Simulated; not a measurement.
# Si3C: from a guess to a relaxed structure, part 2 of 2

The task: take a trial cell of Si3C to zero force and stress.

DFT PBE, scalar-relativistic, plane waves, PAW.

## Step 5: Spin check on a coarse mesh

input.yaml reads:

```yaml
crystal:
  lattice:
    - [0.0, 2.9226097032, 2.9226097032]
    - [2.9226097032, 0.0, 2.9226097032]
    - [2.9226097032, 2.9226097032, 0.0]
  atoms:
    - { symbol: Si, position: [0.75, 0.75, 0.75] }
    - { symbol: Si, position: [0.25, 0.25, 0.25] }
    - { symbol: Si, position: [0.5, 0.5, 0.5] }
    - { symbol: C, position: [0.0, 0.0, 0.0], spin: 1.0 }
basis:
  ecutwfc: 420
kpoints:
  mp_grid: { grid: [6, 6, 6] }
hamiltonian:
  xc: pbe
scf:
  occupations: { method: gaussian, width: 0.1 }
  lower_state_search: "off"
output:
  forces: true
  stress: true
  eigenvalues: true
  populations: true
magnetization:
  spin_polarized: true
```

The run is started by

```
$ dft run input.yaml --threads 1 --pin off --max-ram 2560MiB --backend cpu --events-out ev --progress --plain --runs-dir out
```

Log, shortened:

```text
[...]
SCF converged after 16 iterations
Magnetization: -0.0000 μB (8.0000 up, 8.0000 down)
Absolute magnetization: 0.0000 μB (∫|ρ↑−ρ↓|, with the PAW one-centre terms)
Spin contamination: 0.0000 ħ² per cell (⟨S²⟩ above its minimum at these occupations)
Per-site moments (μB) at R_I (Å): [(-3.823766348173973e-7, 1.0440598774312153), (-3.8237663481549477e-7, 1.0440598774312155), (1.4517173970992648e-7, 1.0440598774312155), (-4.396273018715652e-6, 1.0440598774312153)]
Free energy (F): -2152.654001 eV
[...]
E sigma→0 (E₀):  -2152.646767 eV
Entropy (-TS):   -0.014467 eV (-3.617 meV/atom)
Fermi energy:    10.494592 eV
[...]
--- Forces (eV/Å), atoms counted from 1 ---
  atom   1  Si     0.00000000     0.00000000    -0.00000000
  atom   2  Si     0.00000000     0.00000000     0.00000000
  atom   3  Si     0.00000000     0.00000000    -0.00000000
  atom   4  C     -0.00000000     0.00000000    -0.00000000
[...]
--- Stress (GPa, compression-positive) ---
        0.340179      -0.000000       0.000000
       -0.000000       0.340179      -0.000000
        0.000000      -0.000000       0.340179
  P = ⅓ Tr σ = 0.3402 GPa (3.402 kbar)
--- Band table (eV; the first three rows and the last of 32) ---
  k-point 0 ↑: bands = ["-4.4985", "4.4033", "7.3846", "7.3846", "7.3846", "8.2923", "8.2923", "8.2923", "8.3142", "10.0649", "10.0649", "10.0649", "12.4215"]
[...]
--- Löwdin populations: 4 sites ---
  site symbol       q [e]    m [muB]
     0     Si      3.6380    -0.0000
     1     Si      3.6380    -0.0000
     2     Si      3.8890     0.0000
     3      C      4.5314    -0.0000
  spilling = 0.018979 (of n_electrons = 16.000000)
```

Wall time 2.6 s (1 thread of Arm Neoverse V2, shared host); peak memory 0.28 GiB.

Site by site:

```csv
atom,Löwdin electrons
Si1,3.64
Si2,3.64
Si3,3.89
C4,4.53
```

The Löwdin counts miss 0.30 of the 16 electrons, which the atomic orbitals do not span, so they are no charges.

The same cell is solved with trial moments on C. The largest site moment that stays is 0.00 μB and the cell's total 0.00 μB. The workflow keeps spin only above 0.25 μB on a site, so the next run goes without spin.

## Step 6: Relaxation on the finer mesh

The end of the coarse run is made exact in the group found at a tolerance of 0.06 Å and reduced to its primitive cell.

input.yaml reads:

```yaml
crystal:
  lattice:
    - [0.0, 2.9226097032, 2.9226097032]
    - [2.9226097032, 0.0, 2.9226097032]
    - [2.9226097032, 2.9226097032, 0.0]
  atoms:
    - { symbol: Si, position: [0.75, 0.75, 0.75] }
    - { symbol: Si, position: [0.25, 0.25, 0.25] }
    - { symbol: Si, position: [0.5, 0.5, 0.5] }
    - { symbol: C, position: [0.0, 0.0, 0.0] }
basis:
  ecutwfc: 420
kpoints:
  mp_grid: { grid: [14, 14, 14] }
hamiltonian:
  xc: pbe
scf:
  occupations: { method: gaussian, width: 0.1 }
output:
  forces: true
  stress: true
  eigenvalues: true
  write_density: true
  write_potential: true
  elf: true
  volumetric_format: npy
relax:
  adjacent_minimum: "off"
  f_tol: 0.01
  max_steps: 80
  cell: { stress_tol: 0.05 }
```

The run is started by

```
$ dft run input.yaml --threads 1 --pin off --max-ram 2560MiB --backend cpu --events-out ev --progress --plain --runs-dir out
```

Log:

```text
Warning: RAYON_NUM_THREADS=1 ignored (pool sized by the plan → 1); use --threads N
[... 9 set-up lines as earlier in the session ...]
Crystal: 4 atoms, lattice volume = 49.928 Å³
Basis set: ecut = 420 eV, 941 PW (Γ), exchange–correlation on 60×60×60 points (8 copies of the dense FFT grid, shifted against one another)
Bands: 12, of which v1, the nominal top of the filled ones, is band 8 counted from 1 (7 counted from 0)
[... 1 set-up line as earlier in the session ...]
Space group: Fm-3m (ITA 225), of the structure as read, at distance tolerance 3.7e-5 Å
k-points: 104 of 2744
[... 8 set-up lines as earlier in the session ...]
SCF iter   1: F=—  HF=-2152.736825 eV  |F-HF|=—  |Δ(HF+E_count)|=         —  Δρ=3.60e-3  dr2=8.64e-3  ethr=1.77e-3  ⟨swp⟩=5.5  Hψ=17945  notcnv=0
automatic band count: the SCF goes on with 16 bands, as 12 were too few: the levels above may hold too much charge
preconditioner: auto → Kerker (q_TF=auto, 2.257 Å⁻¹)  [metal: Δε(μ)=0.019 eV  Ē_g=10.417 eV  σ=0.100 eV  W_gap=0.10  n_scr=14 (ndim 8)  ℏωp=21.0 eV  f_vac=0.000  D(μ)=2.70/eV (n_scr^D=26)]
SCF iter   2: F=—  HF=-2152.735820 eV  |F-HF|=—  |Δ(HF+E_count)|=   1.00e-3  Δρ=2.22e-3  dr2=3.37e-3  ethr=5.40e-5  ⟨swp⟩=1.0  Hψ=2496  notcnv=0
SCF iter   3: F=—  HF=-2152.735205 eV  |F-HF|=—  |Δ(HF+E_count)|=   6.16e-4  Δρ=3.70e-4  dr2=1.00e-4  ethr=2.10e-5  ⟨swp⟩=2.6  Hψ=2215  notcnv=0
SCF iter   4: F=—  HF=-2152.735191 eV  |F-HF|=—  |Δ(HF+E_count)|=   1.35e-5  Δρ=1.29e-4  dr2=1.36e-5  ethr=6.26e-7  ⟨swp⟩=1.3  Hψ=1573  notcnv=0
SCF iter   5: F=—  HF=-2152.735190 eV  |F-HF|=—  |Δ(HF+E_count)|=   1.56e-6  Δρ=2.23e-5  dr2=4.80e-7  ethr=8.50e-8  ⟨swp⟩=1.6  Hψ=1698  notcnv=0
SCF iter   6: F=-2152.735189 eV  HF=-2152.735189 eV  |F-HF|=9.55e-9  |Δ(HF+E_count)|=   7.04e-8  Δρ=3.37e-6  dr2=1.15e-8  ethr=6.25e-10  ⟨swp⟩=10.7  Hψ=9936  notcnv=0
SCF 1 converged in 6 iterations: F = -2152.735189 eV  dr2 = 1.15e-8
relax step   1: F+E_penalty+E_count = -2152.73518945 eV  Δ(F+E_penalty+E_count) = +0.000e0 eV  max|allowed force component| = 6.939e-18 eV/Å  Δτ_max = 0.0000 Å  P = -0.528 GPa  Ω = 49.928 Å³  (6 SCF iters, dr2 threshold 1.00e-7 eV, accepted)
Crystal: 4 atoms, lattice volume = 49.759 Å³
Bands: 16, of which v1, the nominal top of the filled ones, is band 8 counted from 1 (7 counted from 0)
[... 2 set-up lines as earlier in the session ...]
iter 1 solved again at ethr=5.86e-8 eV; its pass at ethr=3.10e-3 eV (dr2=9.38e-6 eV) is discarded
SCF iter   1: F=—  HF=-2152.735667 eV  |F-HF|=—  |Δ(HF+E_count)|=         —  Δρ=1.32e-4  dr2=9.86e-6  ethr=5.86e-8  ⟨swp⟩=2.4  Hψ=9576  notcnv=0
preconditioner: auto → Kerker (q_TF=auto, 2.258 Å⁻¹)  [metal: Δε(μ)=0.014 eV  Ē_g=10.443 eV  σ=0.100 eV  W_gap=0.08  n_scr=14 (ndim 8)  ℏωp=21.1 eV  f_vac=0.000  D(μ)=2.68/eV (n_scr^D=26)]
SCF iter   2: F=—  HF=-2152.735663 eV  |F-HF|=—  |Δ(HF+E_count)|=   4.46e-6  Δρ=8.17e-5  dr2=3.76e-6  ethr=5.86e-8  ⟨swp⟩=1.0  Hψ=1664  notcnv=0
iter 3 did not close the SCF: its close was put off for the readings that it lacked (scf_convergence_deferred on its scf_iter line)
SCF iter   3: F=-2152.735661 eV  HF=-2152.735661 eV  |F-HF|=1.27e-8  |Δ(HF+E_count)|=   1.38e-6  Δρ=5.50e-6  dr2=1.44e-8  ethr=2.35e-8  ⟨swp⟩=2.2  Hψ=2471  notcnv=0
iter 4 did not close the SCF: its close was put off for the readings that it lacked (scf_convergence_deferred on its scf_iter line)
SCF iter   4: F=-2152.735661 eV  HF=-2152.735661 eV  |F-HF|=5.46e-12  |Δ(HF+E_count)|=   8.85e-9  Δρ=5.48e-7  dr2=9.48e-11  ethr=9.00e-11  ⟨swp⟩=2.5  Hψ=2542  notcnv=0
iter 5 did not close the SCF: its close was put off for the readings that it lacked (scf_convergence_deferred on its scf_iter line)
SCF iter   5: F=-2152.735661 eV  HF=-2152.735661 eV  |F-HF|=4.55e-13  |Δ(HF+E_count)|=  2.77e-11  Δρ=1.21e-7  dr2=4.08e-12  ethr=1.00e-12  ⟨swp⟩=1.4  Hψ=1767  notcnv=0
SCF iter   6: F=-2152.735661 eV  HF=-2152.735661 eV  |F-HF|=4.55e-13  |Δ(HF+E_count)|=    0.00e0  Δρ=1.47e-8  dr2=7.20e-14  ethr=1.00e-12  ⟨swp⟩=3.2  Hψ=5499  notcnv=0
SCF 2 converged in 6 iterations: F = -2152.735661 eV  dr2 = 7.20e-14
relax step   2: F+E_penalty+E_count = -2152.73566117 eV  Δ(F+E_penalty+E_count) = -4.717e-4 eV  max|allowed force component| = 7.517e-17 eV/Å  Δτ_max = 0.0000 Å  P = -0.147 GPa  Ω = 49.759 Å³  energy of the carried Pulay correction = +1.166e-4 eV  (6 SCF iters, dr2 threshold 4.00e-7 eV, accepted)
Crystal: 4 atoms, lattice volume = 49.695 Å³
iter 1 solved again at ethr=8.75e-9 eV; its pass at ethr=3.10e-3 eV (dr2=1.40e-6 eV) is discarded
SCF iter   1: F=—  HF=-2152.735737 eV  |F-HF|=—  |Δ(HF+E_count)|=         —  Δρ=5.09e-5  dr2=1.48e-6  ethr=8.75e-9  ⟨swp⟩=2.4  Hψ=9583  notcnv=0
preconditioner: auto → Kerker (q_TF=auto, 2.259 Å⁻¹)  [metal: Δε(μ)=0.016 eV  Ē_g=10.452 eV  σ=0.100 eV  W_gap=0.09  n_scr=14 (ndim 8)  ℏωp=21.1 eV  f_vac=0.000  D(μ)=2.68/eV (n_scr^D=26)]
SCF iter   2: F=—  HF=-2152.735735 eV  |F-HF|=—  |Δ(HF+E_count)|=   2.10e-6  Δρ=3.13e-5  dr2=5.55e-7  ethr=8.75e-9  ⟨swp⟩=1.0  Hψ=1664  notcnv=0
iter 3 did not close the SCF: its close was put off for the readings that it lacked (scf_convergence_deferred on its scf_iter line)
SCF iter   3: F=-2152.735735 eV  HF=-2152.735735 eV  |F-HF|=2.15e-9  |Δ(HF+E_count)|=   2.03e-7  Δρ=2.24e-6  dr2=2.62e-9  ethr=3.47e-9  ⟨swp⟩=2.2  Hψ=2460  notcnv=0
iter 4 did not close the SCF: its close was put off for the readings that it lacked (scf_convergence_deferred on its scf_iter line)
SCF iter   4: F=-2152.735735 eV  HF=-2152.735735 eV  |F-HF|=2.73e-12  |Δ(HF+E_count)|=   1.41e-9  Δρ=2.52e-7  dr2=1.82e-11  ethr=1.64e-11  ⟨swp⟩=2.6  Hψ=2553  notcnv=0
iter 5 did not close the SCF: its close was put off for the readings that it lacked (scf_convergence_deferred on its scf_iter line)
SCF iter   5: F=-2152.735735 eV  HF=-2152.735735 eV  |F-HF|=9.09e-13  |Δ(HF+E_count)|=  2.73e-12  Δρ=5.08e-8  dr2=7.00e-13  ethr=1.00e-12  ⟨swp⟩=1.0  Hψ=1664  notcnv=0
iter 6 did not close the SCF: its close was put off for the readings that it lacked (scf_convergence_deferred on its scf_iter line)
SCF iter   6: F=-2152.735735 eV  HF=-2152.735735 eV  |F-HF|=4.55e-13  |Δ(HF+E_count)|=    0.00e0  Δρ=7.08e-9  dr2=1.76e-14  ethr=1.00e-12  ⟨swp⟩=1.0  Hψ=1664  notcnv=0
SCF iter   7: F=-2152.735735 eV  HF=-2152.735735 eV  |F-HF|=4.55e-13  |Δ(HF+E_count)|=  4.55e-13  Δρ=8.30e-10  dr2=2.64e-16  ethr=1.00e-12  ⟨swp⟩=2.4  Hψ=4709  notcnv=0
SCF 3 converged in 7 iterations: F = -2152.735735 eV  dr2 = 2.64e-16
relax step   3: F+E_penalty+E_count = -2152.73573515 eV  Δ(F+E_penalty+E_count) = -7.398e-5 eV  max|allowed force component| = 2.660e-16 eV/Å  Δτ_max = 0.0000 Å  P = +0.001 GPa  Ω = 49.695 Å³  energy of the carried Pulay correction = +1.613e-4 eV  (7 SCF iters, accepted)
[... 1 set-up line as earlier in the session ...]
iter 1 solved again at ethr=3.75e-7 eV; its pass at ethr=3.10e-3 eV (dr2=6.00e-5 eV) is discarded
SCF iter   1: F=—  HF=-2152.735556 eV  |F-HF|=—  |Δ(HF+E_count)|=         —  Δρ=1.14e-5  dr2=1.52e-8  ethr=3.75e-7  ⟨swp⟩=2.8  Hψ=13338  notcnv=0
eigensolver tolerance schedule: the retry pair's looser diagonalisation over-reported the residual by 3939.74 of it (diagonalisation noise at 0.91 of the residual, at the tolerance the schedule requests for it); recorded, not acted on — ethr = c·dr2/N_el stays at c = 1.0e-1
SCF iter   2: F=—  HF=-2152.735556 eV  |F-HF|=—  |Δ(HF+E_count)|=   5.02e-8  Δρ=6.07e-6  dr2=3.70e-9  ethr=9.51e-11  ⟨swp⟩=2.1  Hψ=2543  notcnv=0
iter 3 did not close the SCF: its close was put off for the readings that it lacked (scf_convergence_deferred on its scf_iter line)
SCF iter   3: F=-2152.735556 eV  HF=-2152.735556 eV  |F-HF|=2.86e-11  |Δ(HF+E_count)|=   8.18e-9  Δρ=4.83e-7  dr2=3.87e-11  ethr=2.31e-11  ⟨swp⟩=2.1  Hψ=2453  notcnv=0
iter 4 did not close the SCF: its close was put off for the readings that it lacked (scf_convergence_deferred on its scf_iter line)
SCF iter   4: F=-2152.735556 eV  HF=-2152.735556 eV  |F-HF|=2.27e-12  |Δ(HF+E_count)|=  4.87e-11  Δρ=1.71e-7  dr2=4.45e-12  ethr=1.00e-12  ⟨swp⟩=1.0  Hψ=1664  notcnv=0
iter 5 did not close the SCF: its close was put off for the readings that it lacked (scf_convergence_deferred on its scf_iter line)
SCF iter   5: F=-2152.735556 eV  HF=-2152.735556 eV  |F-HF|=4.55e-13  |Δ(HF+E_count)|=  5.00e-12  Δρ=8.36e-9  dr2=2.95e-14  ethr=1.00e-12  ⟨swp⟩=1.0  Hψ=1664  notcnv=0
iter 6 did not close the SCF: its close was put off for the readings that it lacked (scf_convergence_deferred on its scf_iter line)
SCF iter   6: F=-2152.735556 eV  HF=-2152.735556 eV  |F-HF|=9.09e-13  |Δ(HF+E_count)|=  1.36e-12  Δρ=2.27e-9  dr2=1.54e-15  ethr=1.00e-12  ⟨swp⟩=1.0  Hψ=1664  notcnv=0
SCF iter   7: F=-2152.735556 eV  HF=-2152.735556 eV  |F-HF|=0.00e0  |Δ(HF+E_count)|=  4.55e-13  Δρ=3.13e-10  dr2=3.32e-17  ethr=1.00e-12  ⟨swp⟩=2.0  Hψ=4592  notcnv=0
SCF 4 converged in 7 iterations: F = -2152.735556 eV  dr2 = 3.32e-17
relax step   4: F+E_penalty+E_count = -2152.73555621 eV  Δ(F+E_penalty+E_count) = +1.789e-4 eV  max|allowed force component| = 2.683e-16 eV/Å  Δτ_max = 0.0000 Å  P = -0.004 GPa  Ω = 49.695 Å³  stress off target by 4.30e-3 GPa  SCF on the basis re-selected at this cell (its energy is not comparable with the rows above)  (7 SCF iters)
basis re-selected at this cell: Δ(F+E_penalty+E_count) = +1.789e-4 eV, ΔP = -0.005 GPa vs the last step (what re-selecting the basis moved, of the pressure what is left beyond the Pulay correction that the steps carried, after the strain that the cell walked since its last selection, with what the two solves' SCF thresholds leave and, on support functions, any second-order correction that the steps lacked; it is no measure of the basis error at this ecutwfc). This SCF's stress stands 4.30e-3 GPa from its target on what of the cell is left free (relax.cell.stress_tol is 5.00e-2 GPa) and its largest allowed force component is 2.68e-16 eV/Å (relax.f_tol is 1.00e-2 eV/Å): within both
SCF converged after 7 iterations
Free energy (F): -2152.735556 eV
Harris-Foulkes:  -2152.735556 eV  (|F-HF|=0.00e0)
Internal energy: -2152.722163 eV  (E = F + TS)
E sigma→0 (E₀):  -2152.728859 eV
Entropy (-TS):   -0.013394 eV (-3.348 meV/atom)
Fermi energy:    10.645175 eV
--- Per-component energies (eV) ---
  E_band       = 76.818340
  E_kinetic    = 203.215875
  E_local      = -54.416597  (includes V_loc(G=0)·N_el)
  E_nonlocal   = 104.274309
  E_hartree    = 17.542564
  E_xc         = -214.593447
  E_vxc        = -201.066109  (∫ρ·V_xc dr)
  E_paw        = -1634.076478  (= ΣΔE_a)
  E_vpaw       = -10.274289  (= ΣTr[D̂ρ^β])
  E_aug_tail   = 0.000022  (compensation charges beyond the density's cutoff)
  E_ewald      = -574.668412
  E_smearing   = -0.013394  (= −TS)
  E_closure    = 0.000000  (closes the sum)
  Σ components = -2152.735556   (vs F -2152.735556, Δ=0.00e0)
--- Forces (eV/Å), atoms counted from 1 ---
  atom   1  Si     0.00000000     0.00000000     0.00000000
  atom   2  Si    -0.00000000    -0.00000000    -0.00000000
  atom   3  Si     0.00000000    -0.00000000    -0.00000000
  atom   4  C     -0.00000000     0.00000000    -0.00000000
  max |Σ_I F_I| component: 1.39e-17 eV/Å
--- Stress (GPa, compression-positive) ---
       -0.004304      -0.000000      -0.000000
       -0.000000      -0.004304      -0.000000
       -0.000000      -0.000000      -0.004304
  P = ⅓ Tr σ = -0.0043 GPa (-0.043 kbar)
--- Band table (eV; the first three rows and the last of 104) ---
  k-point 0: bands = ["-4.4773", "4.4830", "7.4323", "7.4323", "7.4323", "8.3418", "8.3418", "8.3418", "8.4029", "10.1277", "10.1277", "10.1277", "12.5343", "14.2076", "14.2076", "20.7919"]
  k-point 1: bands = ["-4.4148", "4.2785", "6.7069", "7.2294", "7.2294", "8.1221", "8.6438", "8.6438", "9.6361", "9.8832", "9.9138", "9.9138", "12.9801", "14.5352", "14.5352", "20.4640"]
  k-point 2: bands = ["-4.2277", "3.6401", "5.8525", "6.9211", "6.9211", "8.4508", "9.0925", "9.0925", "9.2287", "9.5839", "9.5839", "11.2999", "13.9763", "15.3500", "15.3500", "19.6540"]
  k-point 103: bands = ["-0.4911", "0.7573", "0.9580", "1.3495", "7.0447", "8.2697", "8.7411", "9.8971", "12.6366", "12.9174", "15.3328", "16.4107", "16.6661", "17.2966", "17.9724", "18.2772"]
--- Relaxed structure (3 steps of the walk, 3 accepted, 1 SCFs on fresh bases) ---
  F+E_penalty+E_count = -2152.73555621 eV   max|allowed force component| = 2.683e-16 eV/Å   (the final SCF, on the basis selected at the relaxed cell)
  cell:  # Å, volume = 49.6950 Å³
    - [3.4393761222045233e-34, 2.9180610102753612, 2.9180610102753612]
    - [2.9180610102753612, 7.165366921259424e-34, 2.9180610102753612]
    - [2.9180610102753612, 2.9180610102753612, 7.101674770848229e-34]
  atoms:
    - { symbol: Si, position: [0.75, 0.75, 0.75] }
    - { symbol: Si, position: [0.24999999999999997, 0.24999999999999997, 0.24999999999999997] }
    - { symbol: Si, position: [0.49999999999999994, 0.49999999999999994, 0.49999999999999994] }
    - { symbol: C, position: [9.30439073655583e-36, -5.35739847021284e-36, -2.304378501151607e-35] }
```

Wall time 17 s (1 thread of Arm Neoverse V2, shared host); peak memory 0.37 GiB.

Step by step:

| step | E - E(step 1) (eV/cell) | largest force component (eV/Å) | pressure (GPa) | volume (Å³) |
| --- | --- | --- | --- | --- |
| 1 | 0.0000 | 0.0000 | -0.53 | 49.93 |
| 2 | -0.0005 | 0.0000 | -0.15 | 49.76 |
| 3 | -0.0005 | 0.0000 | 0.00 | 49.70 |
| 4 | -0.0004 | 0.0000 | 0.00 | 49.70 |

Step 1 is the start. Step 4 repeats the geometry before it on a plane-wave basis chosen anew for that cell, so its energy need not be comparable with the rows above.

Lengths and angles in the start's conventional setting:

|  | before | after | change |
| --- | --- | --- | --- |
| a (Å) | 5.845 | 5.836 | -0.2 % |
| b (Å) | 5.845 | 5.836 | -0.2 % |
| c (Å) | 5.845 | 5.836 | -0.2 % |
| volume (Å³/atom) | 12.48 | 12.42 | -0.5 % |
| shortest distance (Å) | 2.531 | 2.527 | -0.2 % |
| space group (0.01 Å) | Fm-3m | Fm-3m | same |

Forces and stress were held to the start's 48 operations: a distortion of lower symmetry was not tested.

Axes a, b and c in the maps are those of this run's conventional cell (a, b, c = 5.836, 5.836, 5.836 Å).

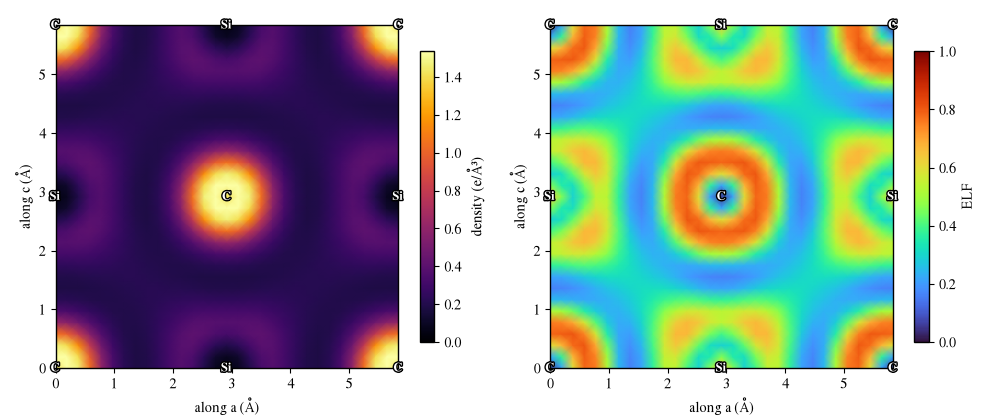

Density (left) and ELF (right) in a lattice plane of the grid's cell (edges 5.84 and 5.84 Å, at 0.000 of the third edge), which holds Si and C. Only atoms in the plane are labelled. Both are smooth fields of the valence electrons: close to the nuclei they are not physical.

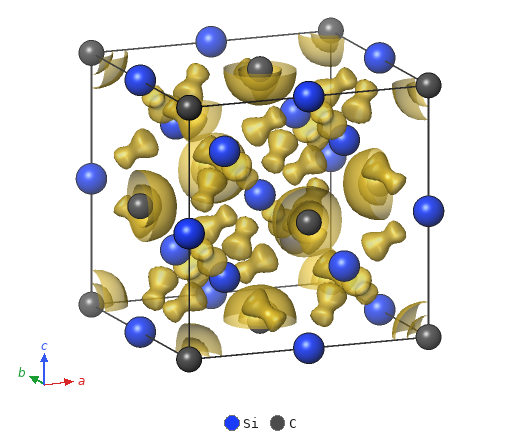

Surface of ELF = 0.73, drawn in one cell.

Outside the cores ELF peaks at 0.81 in the shell around C, 0.7 Å from C; 0.79 on the Si–Si line, 0.8 Å from Si; 0.61 in the shell around Si, 0.8 Å from Si.

## Step 7: A run with other settings

input.yaml reads:

```yaml
crystal:
  lattice:
    - [0.0, 2.9180610103, 2.9180610103]
    - [2.9180610103, 0.0, 2.9180610103]
    - [2.9180610103, 2.9180610103, 0.0]
  atoms:
    - { symbol: Si, position: [0.75, 0.75, 0.75] }
    - { symbol: Si, position: [0.25, 0.25, 0.25] }
    - { symbol: Si, position: [0.5, 0.5, 0.5] }
    - { symbol: C, position: [0.0, 0.0, 0.0] }
basis:
  ecutwfc: 420
  ecutrho_ratio: 0
kpoints:
  mp_grid: { grid: [14, 14, 14] }
hamiltonian:
  xc: pbe
scf:
  occupations: { method: gaussian, width: 0.1 }
  max_iter: 50
output:
  forces: true
  eigenvalues: true
  stress: true
```

The run is started by

```
$ dft run input.yaml --threads 1 --pin off --max-ram 2560MiB --backend cpu --events-out ev --progress --plain --runs-dir out
```

Log:

```text
Error: invalid value for `basis.ecutrho_ratio`: must be in [1, 1024]; got 0
```

It took 0.05 s on 1 thread of Arm Neoverse V2, shared host; peak memory 0.067 GiB.

## Step 8: Diagnosis

Nothing was computed: the input was turned down at the start. Its message: «invalid value for `basis.ecutrho_ratio`: must be in [1, 1024]; got 0»

In the input, basis.ecutrho_ratio is 0. The program checks this value's range before starting, and it fails the check.

Fix: delete basis.ecutrho_ratio (the default then holds).

## Step 9: Results

What follows sums up all 2 parts. Changes of volume or cell count from the first structure of part 1.

| quantity | value |
| --- | --- |
| symmetry at the end (tolerance 0.05 Å) | space group Fm-3m (No. 225) |
| conventional cell | a = 5.836 Å, b = 5.836 Å, c = 5.836 Å, α = 90.00°, β = 90.00°, γ = 90.00° |
| volume | 12.42 Å³/atom |
| energy over the elements | +1.41 eV/atom |
| gap on the mesh | none (metal) |

In words: The space group Fm-3m (No. 225) is kept, and the volume per atom grows by 5.1 % from the first guess. The formation energy is positive, so the separate elements lie lower. No finished test with a distortion of lower symmetry is shown, so the end may be a saddle point. Other magnetic orders were not searched.
